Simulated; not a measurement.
CoBr₂: single-point calculation

System: CoBr₂, multiplicity 2.
Method: UKS PBE0-D4/def2-TZVP.

The geometry comes from this level: r2SCAN-D4/def2-TZVP.

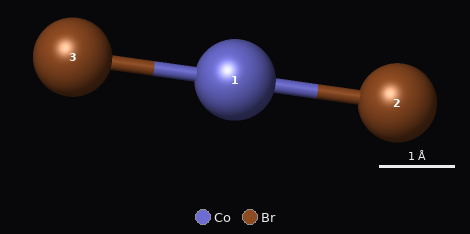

Figure 1. The input geometry (ball-and-stick view, seen at an oblique angle; atoms are numbered from 1 in the order of the input). Sticks mark near contacts.

**The input**
```yaml
crystal:
  periodic: [false, false, false]
  atoms:
    - {symbol: Co, position_ang: [0.000616, -0.001619, 0.000651]}
    - {symbol: Br, position_ang: [-1.437855, -1.069083, -1.307608]}
    - {symbol: Br, position_ang: [1.437239, 1.070702, 1.306967]}
basis:
  gaussian: {orbitals: def2-TZVP, initial_orbitals: start.molden}
magnetization: {spin_polarized: true, initial_magnetization: 1}
hamiltonian: {xc: pbe0, dispersion: d4}
scf: {omitted_lower_state_checks: [starts]}
output: {orbitals: {seedname: orbitals}}
```

Run as:
```bash
dft run in.yaml --threads 4 --pin off --events-out ev --progress --plain --max-ram 3916MiB
```

**What the program printed**
```
Functional definition: PBE0
  name "PBE0"
  cite "Adamo & Barone, J. Chem. Phys. 110, 6158 (1999) doi:10.1063/1.478522"
  cite "Perdew, Burke & Ernzerhof, Phys. Rev. Lett. 77, 3865 (1996) doi:10.1103/PhysRevLett.77.3865"
  parent pbe
  parameter a = 0.25
  parameter kappa = 0.804
  parameter beta = 0.06672455060314922
  exchange = (1 - a)*pbe_x(kappa = kappa, mu = beta*pi^2/3) + a*exact_x
  correlation = pbe_c(beta = beta)
these checks for a lower state are left out or cut short: starts
1091 factors; integrals over basis functions are off by at most 1.0e-3 eV
mean field evaluation 1: about -177697.9808 eV, gradient 1.3e2 eV
mean field evaluation 2: about -177699.2834 eV, gradient 3.7e0 eV
mean field evaluation 4: about -177699.5000 eV, gradient 4.0e-1 eV
mean field evaluation 8: about -177699.5025 eV, gradient 1.1e-4 eV
mean field -177699.50251366 eV, -6530.3362683282 hartree, gradient 3.6e-6 eV, S^2 1.757169; 0 other end points of the search recorded, 0 dependent functions left out
reference -177699.50253991 eV, -6530.3362692928 hartree; 49, 48 occupied and 92, 93 virtual orbitals, 1091 factors
Total energy: -177699.57174407 eV, -6530.3388124989 hartree
Checks for a lower state left out: starts
```

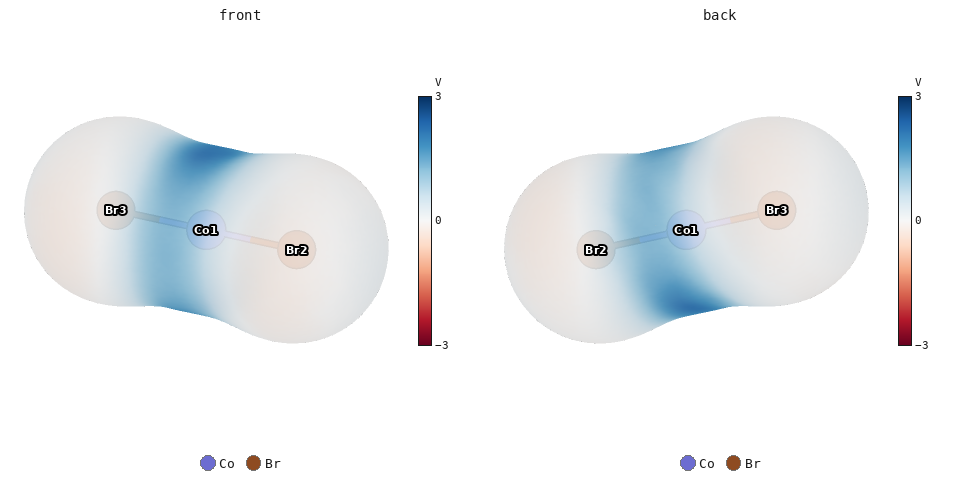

Figure 2. The molecular electrostatic potential painted on the density surface at 0.002 e/bohr³, seen at a tilt and from behind; the colour scale runs from red (negative) to blue (positive).

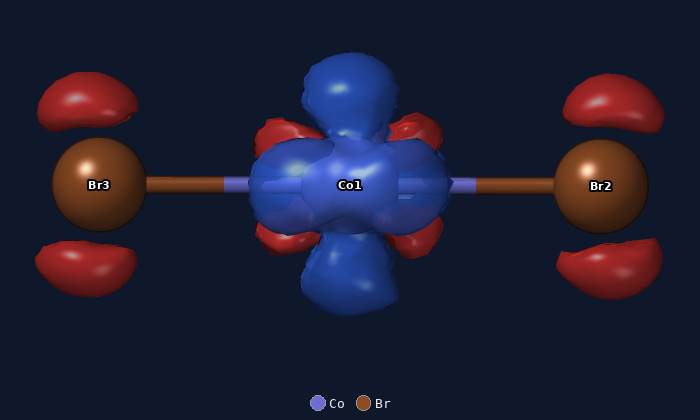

Figure 3. Isosurfaces of the spin density (α minus β) at +0.06 (blue) and −0.06 e/Å³ (red), seen from the side. The unpaired spin (1 electron) lies mostly on Co1 (about 1.2), in electrons by Hirshfeld's partition, with opposite, polarisation-induced spin on Br2 and Br3.

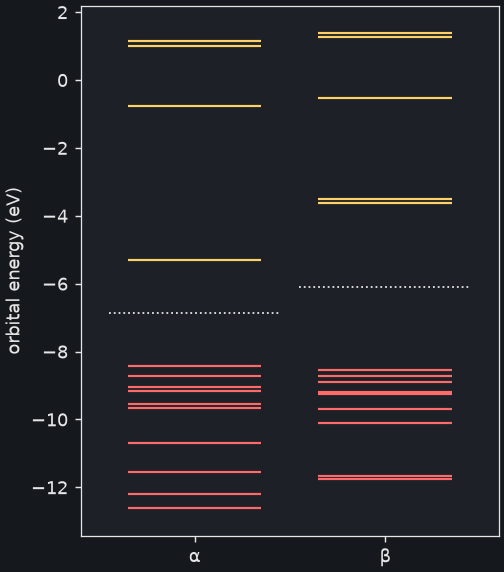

Figure 4. Orbital energies near the frontier for α and β spins; the dotted line parts filled from empty levels, and levels within 0.02 eV of each other stand side by side. α: highest filled −8.42 eV, lowest empty −5.32 eV, 3.10 eV apart; β: highest filled −8.54 eV, lowest empty −3.64 eV, 4.90 eV apart.

**Key numbers**

- outcome: converged
- total energy: −177699.5717 eV
- mean-field energy: −177699.5025 eV
- dispersion energy: −0.0692 eV
- ⟨S²⟩: 1.757
- SCF solution under orbital rotations: stable
- HOMO (either spin): −8.42 eV
- LUMO (either spin): −5.32 eV
- hardware: 4 threads of Arm Neoverse V1, 23 GiB of memory available, shared host
- wall time: 40 s (CPU time 2.6 min)
- peak memory: 0.77 GiB

**Remarks**

⟨S²⟩ is 1.76 against 0.75 for a pure state: the solution is spin-contaminated.
